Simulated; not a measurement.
**Single-point calculation of C6F (part 1 of 2)**

C6F (slab, 7 atoms in the cell), computed with DFT PBE+D3(BJ), scalar-relativistic, plane waves, PAW, spin-polarised.

The structure derives from a Materials Project entry. It belongs to a series of runs on one base structure; here: F lifted by -0.30 A from its best place. Figures and captions count atoms from 1; the log counts them from 0 in places.

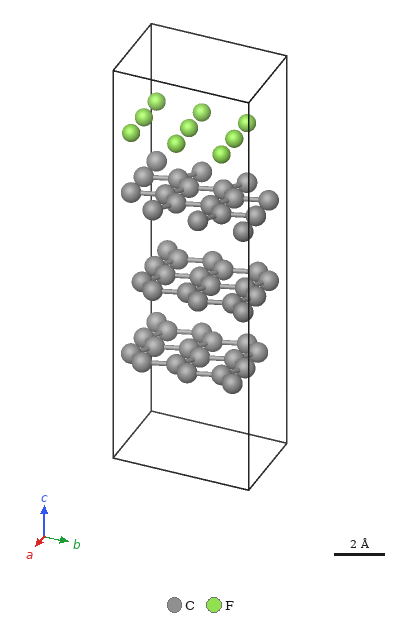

Figure 1. The structure as given in the input (ball-and-stick view of the 3 × 3 repeat of the cell, with the vacuum cut short, seen slightly off an axis).

**Key numbers**

```csv
quantity,value
outcome,converged
electrons treated,31
free energy,−2311.5662 eV
"work function, top face",10.19 eV
"work function, bottom face",4.29 eV
Fermi energy,−1.419 eV
gap on the k-point mesh,none (metallic)
net moment of the cell,0.83 μB
integrated absolute moment,0.85 μB
work function (upper face),10.19 eV
largest force (length of the vector),0.273 eV/Å
hardware,"1 thread of AMD EPYC (Zen 3), 32 GiB of memory available, shared host"
wall time,72 s
peak memory,0.51 GiB
```

The program warns: the exchange-correlation potential is rough where the density is thin.

**Input file**
```yaml
crystal:
  lattice:
    - [2.4649373947, 0.0, 0.0]
    - [1.2324826697, 2.1346903356, 0.0]
    - [0.0, 0.0, 25.7486608086]
  atoms:
    - { symbol: C, position: [0.1656238016, 0.1656238016, 0.3301142558] }
    - { symbol: C, position: [0.4989565373, 0.4989565373, 0.3301441471] }
    - { symbol: C, position: [0.4979139711, 0.4979139711, 0.4611480831] }
    - { symbol: C, position: [0.8312467067, 0.8312467067, 0.4611779744] }
    - { symbol: C, position: [0.8302041406, 0.8302041406, 0.5921819104] }
    - { symbol: C, position: [0.1635368762, 0.1635368762, 0.5922118017] }
    - { symbol: F, position: [0.1635368762, 0.1635368762, 0.6892280354], spin: 1.0 }
basis:
  ecutwfc: 420
kpoints:
  mp_grid: { grid: [12, 12, 1] }
hamiltonian:
  xc: pbe
  dispersion: d3bj
scf:
  occupations: { method: gaussian, width: 0.05 }
output:
  forces: true
  stress: true
  eigenvalues: true
  populations: true
  write_density: true
  write_potential: true
  elf: true
  volumetric_format: npy
magnetization:
  spin_polarized: true
efield:
  axis: 3
  dipole_correction: true
  ramp_width: 0.04
```

Launched with:
```bash
dft run input.yaml --threads 1 --pin off --max-ram 2560MiB --backend cpu --events-out ev --progress --plain --runs-dir out
```

**The program's output**
```
Engine: dft, x86_64-unknown-linux-gnu
Pseudopotentials: kind: paw
Pseudopotential: C, paw, valence charge 4, recommended cutoff 420 eV (normal), C.paw
Pseudopotential: F, paw, valence charge 7, recommended cutoff 420 eV (normal), F.paw
Functional definition: PBE
  parameter kappa = 0.804
  parameter beta = 0.06672455060314922
  exchange = pbe_x(kappa = kappa, mu = beta*pi^2/3)
  correlation = pbe_c(beta = beta)
Crystal: 7 atoms, lattice volume = 135.486 Å³
Basis set: ecut = 420 eV, 2553 PW (Γ), exchange–correlation on 36×36×360 points (8 copies of the dense FFT grid, shifted against one another)
Bands: 23, of which v1, the nominal top of the filled ones, is band 16 counted from 1 (15 counted from 0)
Symmetry: 2 space group operations
k-points: 43 of 144 (time reversal used)
Non-local potential: C, projectors of the file, l = 0: 2, l = 1: 2, l = 2: 1
Non-local potential: F, projectors of the file, l = 0: 2, l = 1: 2, l = 2: 1
PAW form: soft (Blöchl's): semilocal exchange-correlation on the pseudo side does not see the compensation charge
PAW one-centre angular grid: C, 110 points (default); XC on 64 Gauss nodes
PAW one-centre angular grid: F, 110 points (default); XC on 64 Gauss nodes
Starting moments: Σ|m| = 1 μB on 1 of 7 sites
Initial wavefunctions: pseudopotential atomic-orbital guess
Functional: x = pbe(κ = 0.804, μ = 0.2195149727645171), c = pbe(β = 0.06672455060314922)
SCF iter   1: F=—  HF=-2314.581792 eV  |F-HF|=—  |Δ(HF+E_count)|=         —  Δρ=4.71e-2 (↑4.03e-2 ↓4.71e-2)  dr2=1.17e1  dr2_m=1.73e-1  M=0.624 μB ∫|m|=0.649 μB  β_m=0.30  ethr=3.10e-3  p=0.000 e·Å  D=6.04e-7 V/Å  ΔV_dip=-0.00 eV  dr2_dipole=2.86e0  V_vac-E_F(+/−)=9.53/9.53 eV  ⟨swp⟩=7.8  Hψ=11310  notcnv=0
efield: sawtooth ramp at fractional position 0.9897 (placed from the atoms, in the widest stretch of the axis that holds none; the zero of the levels goes with the place), width 0.0400; the density the first Hamiltonian is built on has a dipole p = 0.000 e·Å; the dipole correction subtracts the counter field D = 6.04e-7 V/Å, which shifts the + side's vacuum level by -0.00 eV against the − side's; the planar-averaged density in the ramp window peaks in size at 7.0e-7 e/Å³
preconditioner: auto → LDOS  [metal: Δε(μ)=0.046 eV  Ē_g=16.093 eV  σ=0.050 eV  W_gap=0.48  n_scr=16 (ndim 8)  ℏωp=17.8 eV  f_vac=0.515  D(μ)=2.28/eV (n_scr^D=14)]
spin=Collinear: LDOS preconditioning applied to the charge; magnetization (m = ρ↑ − ρ↓) channel mixes plain (no charge-response kernel on spin).
SCF iter   2: F=—  HF=-2312.730779 eV  |F-HF|=—  |Δ(HF+E_count)|=    1.85e0  Δρ=3.03e-2 (↑2.62e-2 ↓3.03e-2)  dr2=5.34e0  dr2_m=7.20e-2  M=0.694 μB ∫|m|=0.715 μB  β_m=0.30  ethr=3.10e-3  p=-0.042 e·Å  D=-5.58e-2 V/Å  ΔV_dip=1.44 eV  dr2_dipole=1.56e0  V_vac-E_F(+/−)=9.76/8.32 eV  ⟨swp⟩=2.3  Hψ=4249  notcnv=0  defer=165  κ⁻¹=1.0e0(r=1)
SCF iter   3: F=—  HF=-2311.553657 eV  |F-HF|=—  |Δ(HF+E_count)|=    1.18e0  Δρ=9.88e-3 (↑9.88e-3 ↓6.95e-3)  dr2=4.79e-1  dr2_m=3.85e-2  M=0.750 μB ∫|m|=0.777 μB  β_m=0.30  ethr=3.10e-3  p=-0.133 e·Å  D=-1.78e-1 V/Å  ΔV_dip=4.58 eV  dr2_dipole=2.15e-1  V_vac-E_F(+/−)=10.16/5.58 eV  ⟨swp⟩=4.7  Hψ=5747  notcnv=0  defer=217  κ⁻¹=1.5e-3(r=2)
SCF iter   4: F=—  HF=-2311.502861 eV  |F-HF|=—  |Δ(HF+E_count)|=   5.08e-2  Δρ=9.47e-3 (↑9.47e-3 ↓7.42e-3)  dr2=2.59e-1  dr2_m=3.01e-2  M=0.804 μB ∫|m|=0.823 μB  β_m=1.00  ethr=1.54e-3  p=-0.173 e·Å  D=-2.31e-1 V/Å  ΔV_dip=5.96 eV  dr2_dipole=4.57e-3  V_vac-E_F(+/−)=10.15/4.19 eV  ⟨swp⟩=3.7  Hψ=3281  notcnv=0  defer=216  κ⁻¹=9.4e-4(r=3)
SCF iter   5: F=—  HF=-2311.517033 eV  |F-HF|=—  |Δ(HF+E_count)|=   1.42e-2  Δρ=5.73e-3 (↑4.90e-3 ↓5.73e-3)  dr2=3.58e-1  dr2_m=2.36e-3  M=0.750 μB ∫|m|=0.778 μB  β_m=0.30  ethr=8.34e-4  p=-0.146 e·Å  D=-1.95e-1 V/Å  ΔV_dip=5.02 eV  dr2_dipole=1.62e-1  V_vac-E_F(+/−)=10.01/4.99 eV  ⟨swp⟩=3.2  Hψ=3288  notcnv=0  defer=211  κ⁻¹=5.7e-4(r=4)
SCF iter   6: F=—  HF=-2311.504035 eV  |F-HF|=—  |Δ(HF+E_count)|=   1.30e-2  Δρ=4.88e-3 (↑4.88e-3 ↓4.57e-3)  dr2=6.77e-2  dr2_m=3.56e-3  M=0.801 μB ∫|m|=0.827 μB  β_m=1.00  ethr=8.34e-4  p=-0.167 e·Å  D=-2.24e-1 V/Å  ΔV_dip=5.76 eV  dr2_dipole=7.32e-5  V_vac-E_F(+/−)=10.11/4.36 eV  ⟨swp⟩=2.4  Hψ=2557  notcnv=0  defer=202  κ⁻¹=4.5e-4(r=5)
SCF iter   7: F=—  HF=-2311.566299 eV  |F-HF|=—  |Δ(HF+E_count)|=   6.23e-2  Δρ=7.71e-3 (↑2.85e-3 ↓7.71e-3)  dr2=2.55e-1  dr2_m=2.37e-2  M=0.957 μB ∫|m|=0.971 μB  β_m=1.00  ethr=2.18e-4  p=-0.165 e·Å  D=-2.21e-1 V/Å  ΔV_dip=5.68 eV  dr2_dipole=1.32e-2  V_vac-E_F(+/−)=10.28/4.60 eV  ⟨swp⟩=4.1  Hψ=3914  notcnv=0  defer=198  κ⁻¹=4.0e-4(r=6)
SCF iter   8: F=—  HF=-2311.559525 eV  |F-HF|=—  |Δ(HF+E_count)|=   6.77e-3  Δρ=3.98e-3 (↑3.46e-3 ↓3.98e-3)  dr2=2.13e-1  dr2_m=2.58e-4  M=0.970 μB ∫|m|=0.987 μB  β_m=1.00  ethr=2.18e-4  p=-0.168 e·Å  D=-2.24e-1 V/Å  ΔV_dip=5.77 eV  dr2_dipole=2.09e-2  V_vac-E_F(+/−)=10.20/4.43 eV  ⟨swp⟩=2.6  Hψ=2663  notcnv=0  defer=185  κ⁻¹=7.1e-5(r=7)
SCF iter   9: F=—  HF=-2311.560395 eV  |F-HF|=—  |Δ(HF+E_count)|=   8.70e-4  Δρ=3.33e-3 (↑3.33e-3 ↓3.29e-3)  dr2=1.82e-1  dr2_m=1.28e-5  M=0.970 μB ∫|m|=0.988 μB  β_m=1.20  ethr=2.18e-4  p=-0.169 e·Å  D=-2.25e-1 V/Å  ΔV_dip=5.80 eV  dr2_dipole=3.39e-2  V_vac-E_F(+/−)=10.16/4.36 eV  ⟨swp⟩=1.7  Hψ=2184  notcnv=0  defer=172
Mixer restart at iter 9: flushing history
spin-set hold released at iteration 9 (site moments contracting): the magnetisation degrees of freedom join the quasi-Newton model from the next iteration; the mixer history was flushed
SCF iter  10: F=—  HF=-2311.559754 eV  |F-HF|=—  |Δ(HF+E_count)|=   6.41e-4  Δρ=2.70e-3 (↑2.70e-3 ↓1.53e-3)  dr2=7.89e-2  dr2_m=6.70e-4  M=0.945 μB ∫|m|=0.966 μB  β_m=0.52  ethr=2.18e-4  p=-0.169 e·Å  D=-2.25e-1 V/Å  ΔV_dip=5.81 eV  dr2_dipole=1.41e-2  V_vac-E_F(+/−)=10.15/4.34 eV  ⟨swp⟩=1.9  Hψ=1974  notcnv=0  defer=172
density mixer auto → msr1: a metal under ldos (density of states about μ 0.62 of a free-electron gas's, 16 screened modes)
SCF iter  11: F=—  HF=-2311.565318 eV  |F-HF|=—  |Δ(HF+E_count)|=   5.56e-3  Δρ=4.66e-3 (↑2.00e-3 ↓4.66e-3)  dr2=4.86e-2  dr2_m=1.20e-2  M=0.811 μB ∫|m|=0.842 μB  β_m=0.64  ethr=2.18e-4  p=-0.169 e·Å  D=-2.25e-1 V/Å  ΔV_dip=5.79 eV  dr2_dipole=1.50e-2  V_vac-E_F(+/−)=10.13/4.33 eV  ⟨swp⟩=2.3  Hψ=2408  notcnv=0  defer=172
SCF iter  12: F=—  HF=-2311.567113 eV  |F-HF|=—  |Δ(HF+E_count)|=   1.80e-3  Δρ=1.07e-3 (↑7.73e-4 ↓1.07e-3)  dr2=1.12e-2  dr2_m=3.74e-4  M=0.828 μB ∫|m|=0.859 μB  β_m=0.66  ethr=1.57e-4  p=-0.173 e·Å  D=-2.31e-1 V/Å  ΔV_dip=5.95 eV  dr2_dipole=8.94e-4  V_vac-E_F(+/−)=10.18/4.23 eV  ⟨swp⟩=2.0  Hψ=2448  notcnv=0  defer=187
SCF iter  13: F=—  HF=-2311.566649 eV  |F-HF|=—  |Δ(HF+E_count)|=   4.64e-4  Δρ=1.75e-3 (↑6.48e-4 ↓1.75e-3)  dr2=1.08e-2  dr2_m=1.20e-3  M=0.857 μB ∫|m|=0.882 μB  β_m=0.63  ethr=3.61e-5  p=-0.172 e·Å  D=-2.30e-1 V/Å  ΔV_dip=5.92 eV  dr2_dipole=2.85e-3  V_vac-E_F(+/−)=10.20/4.28 eV  ⟨swp⟩=2.6  Hψ=2844  notcnv=0  defer=191
SCF iter  14: F=—  HF=-2311.566317 eV  |F-HF|=—  |Δ(HF+E_count)|=   3.31e-4  Δρ=8.22e-4 (↑2.39e-4 ↓8.22e-4)  dr2=2.80e-3  dr2_m=2.24e-4  M=0.845 μB ∫|m|=0.871 μB  β_m=0.65  ethr=3.48e-5  p=-0.172 e·Å  D=-2.29e-1 V/Å  ΔV_dip=5.91 eV  dr2_dipole=6.95e-4  V_vac-E_F(+/−)=10.19/4.28 eV  ⟨swp⟩=1.9  Hψ=2277  notcnv=0  defer=191
SCF iter  15: F=—  HF=-2311.566222 eV  |F-HF|=—  |Δ(HF+E_count)|=   9.49e-5  Δρ=1.73e-4 (↑9.89e-5 ↓1.73e-4)  dr2=1.52e-4  dr2_m=1.00e-5  M=0.833 μB ∫|m|=0.860 μB  β_m=0.62  ethr=9.05e-6  p=-0.171 e·Å  D=-2.29e-1 V/Å  ΔV_dip=5.89 eV  dr2_dipole=9.37e-7  V_vac-E_F(+/−)=10.19/4.29 eV  ⟨swp⟩=1.8  Hψ=2015  notcnv=0  defer=191
SCF iter  16: F=—  HF=-2311.566231 eV  |F-HF|=—  |Δ(HF+E_count)|=   8.22e-6  Δρ=1.32e-4 (↑4.47e-5 ↓1.32e-4)  dr2=6.43e-5  dr2_m=7.81e-6  M=0.829 μB ∫|m|=0.857 μB  β_m=0.74  ethr=4.90e-7  p=-0.172 e·Å  D=-2.29e-1 V/Å  ΔV_dip=5.90 eV  dr2_dipole=2.42e-5  V_vac-E_F(+/−)=10.19/4.29 eV  ⟨swp⟩=2.1  Hψ=2749  notcnv=0  defer=191
SCF iter  17: F=—  HF=-2311.566240 eV  |F-HF|=—  |Δ(HF+E_count)|=   9.33e-6  Δρ=7.26e-5 (↑5.71e-5 ↓7.26e-5)  dr2=2.66e-5  dr2_m=3.13e-6  M=0.825 μB ∫|m|=0.853 μB  β_m=0.75  ethr=2.07e-7  p=-0.172 e·Å  D=-2.29e-1 V/Å  ΔV_dip=5.90 eV  dr2_dipole=4.07e-6  V_vac-E_F(+/−)=10.19/4.29 eV  ⟨swp⟩=1.5  Hψ=2138  notcnv=0  defer=191
SCF iter  18: F=—  HF=-2311.566242 eV  |F-HF|=—  |Δ(HF+E_count)|=   1.61e-6  Δρ=2.49e-5 (↑2.49e-5 ↓2.03e-5)  dr2=3.76e-6  dr2_m=3.74e-7  M=0.825 μB ∫|m|=0.853 μB  β_m=0.71  ethr=8.59e-8  p=-0.172 e·Å  D=-2.29e-1 V/Å  ΔV_dip=5.90 eV  dr2_dipole=1.56e-7  V_vac-E_F(+/−)=10.19/4.29 eV  ⟨swp⟩=1.5  Hψ=2092  notcnv=0  defer=191
SCF iter  19: F=—  HF=-2311.566242 eV  |F-HF|=—  |Δ(HF+E_count)|=   6.37e-7  Δρ=1.28e-5 (↑1.28e-5 ↓5.82e-6)  dr2=8.46e-7  dr2_m=8.37e-8  M=0.826 μB ∫|m|=0.854 μB  β_m=0.83  ethr=1.21e-8  p=-0.172 e·Å  D=-2.29e-1 V/Å  ΔV_dip=5.90 eV  dr2_dipole=1.30e-7  V_vac-E_F(+/−)=10.19/4.29 eV  ⟨swp⟩=2.1  Hψ=2637  notcnv=0  defer=191
SCF iter  20: F=—  HF=-2311.566242 eV  |F-HF|=—  |Δ(HF+E_count)|=   1.70e-7  Δρ=7.20e-6 (↑4.43e-6 ↓7.20e-6)  dr2=1.43e-7  dr2_m=1.92e-8  M=0.826 μB ∫|m|=0.854 μB  β_m=0.74  ethr=2.73e-9  p=-0.172 e·Å  D=-2.29e-1 V/Å  ΔV_dip=5.90 eV  dr2_dipole=2.97e-9  V_vac-E_F(+/−)=10.19/4.29 eV  ⟨swp⟩=2.1  Hψ=2884  notcnv=0  defer=191
SCF iter  21: F=—  HF=-2311.566243 eV  |F-HF|=—  |Δ(HF+E_count)|=   6.78e-8  Δρ=2.88e-6 (↑2.88e-6 ↓2.68e-6)  dr2=4.30e-9  dr2_m=9.20e-9  M=0.826 μB ∫|m|=0.854 μB  β_m=0.87  ethr=3.23e-10  p=-0.172 e·Å  D=-2.29e-1 V/Å  ΔV_dip=5.90 eV  dr2_dipole=1.40e-9  V_vac-E_F(+/−)=10.19/4.29 eV  ⟨swp⟩=22.2  Hψ=18743  notcnv=0
SCF iter  22: F=-2311.566243 eV  HF=-2311.566243 eV  |F-HF|=2.23e-8  |Δ(HF+E_count)|=   2.79e-8  Δρ=2.44e-6 (↑1.65e-6 ↓2.44e-6)  dr2=2.88e-8  dr2_m=3.73e-9  M=0.826 μB ∫|m|=0.854 μB  ethr=1.39e-11  p=-0.172 e·Å  D=-2.29e-1 V/Å  ΔV_dip=5.90 eV  dr2_dipole=6.34e-9  V_vac-E_F(+/−)=10.19/4.29 eV  ⟨swp⟩=10.6  Hψ=13078  notcnv=0
SCF 1 converged in 22 iterations: F = -2311.566243 eV  dr2 = 2.88e-8
  greatest PAW one-centre occupation: 0.943 electrons in one spin orbital (limit 2), on the F atom at site 6 (counted from 0), in its partial waves of l = 0
```

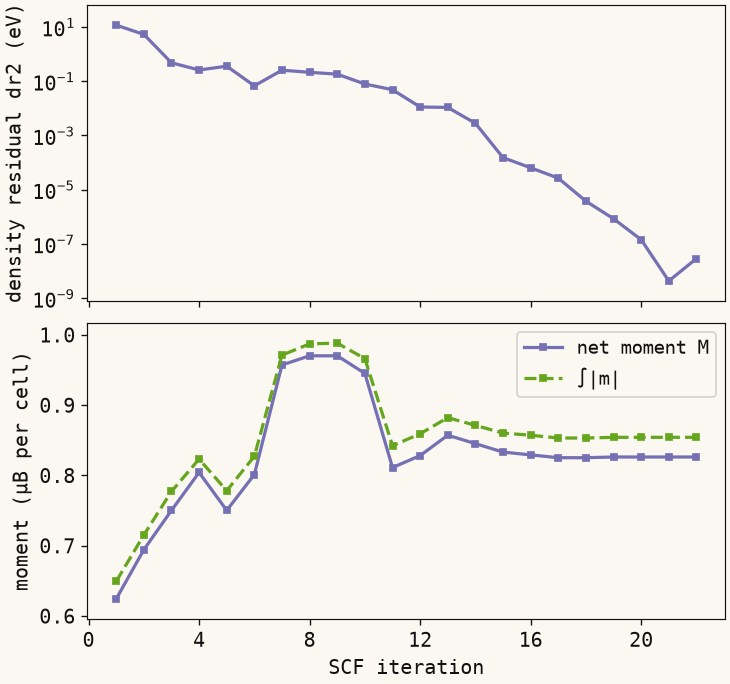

Figure 2. Convergence of the self-consistent field: density residual dr2 and magnetic moment against the SCF iteration. The residual falls unevenly and jumps up by a factor of two or more 2 times on the way down. The net moment goes from 0.6 to 0.8 μB per cell.
